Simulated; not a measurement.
# AgCl: band gap by functional

Chlorargyrite (AgCl) in the cubic space group Fm3̄m, with a = 5.470 Å. Every run used the same cell, in the unnamed code. The cell is the measured one.

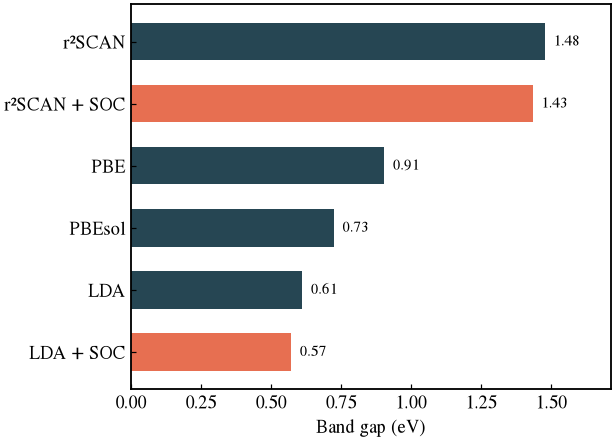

LDA + SOC gives the smallest gap, 0.57 eV, and r²SCAN the largest, 1.48 eV. Spin–orbit coupling (SOC) lowers the gap of LDA by 0.04 eV. All place the valence top at L and the conduction bottom at Γ.

Values given without a source come from calculations.

Wall times in the study that this comes from, which may hold more runs than are used here (AgCl, 2 atoms), all on 4 threads of Arm Neoverse V1, shared host:

| program | run | level | k-mesh | cutoff | dense mesh | runs | wall time |
| --- | --- | --- | --- | --- | --- | --- | --- |
| unnamed code | SCF | LDA | 6×6×6 to 8×8×8 | 420 eV to 1170.1 eV | – | 4 | 0.5 to 1.8 s each |
| unnamed code | SCF, dense-mesh levels and bands, from a saved state | LDA | 8×8×8 | 420 eV to 1170.1 eV | 18×18×18 to 20×20×20 | 3 | 2.2 to 8.4 s each |
| unnamed code | SCF and states at listed k-points, from a saved state | LDA | 8×8×8 | 420 eV to 1170.1 eV | – | 3 | 1.4 to 5 s each |
| BoltzTraP2 | BoltzTraP2 interpolation and integration | LDA | – | – | 18×18×18 to 20×20×20 | 3 | 5.7 to 6.2 s each |
| unnamed code | SCF and states at listed k-points | LDA | 8×8×8 | 420 eV | – | 12 | 1 to 1.6 s each |
| unnamed code | DFPT phonons | LDA | 8×8×8 | 420 eV | – | 1 | 16 s |
| unnamed code | SCF | LDA, spin-orbit | 8×8×8 | 420 eV | – | 1 | 3.1 s |
| unnamed code | SCF, dense-mesh levels and bands, from a saved state | LDA, spin-orbit | 8×8×8 | 420 eV | 16×16×16 | 1 | 20 s |
| unnamed code | SCF and states at listed k-points, from a saved state | LDA, spin-orbit | 8×8×8 | 420 eV | – | 1 | 13 s |
| BoltzTraP2 | BoltzTraP2 interpolation and integration | LDA, spin-orbit | – | – | 16×16×16 | 1 | 6.1 s |
| unnamed code | SCF and states at listed k-points | LDA, spin-orbit | 10×10×10 | 420 eV | – | 6 | 6.8 to 15 s each |
| unnamed code | cell relaxation | LDA | 8×8×8 | 420 eV | – | 1 | 2.6 s |
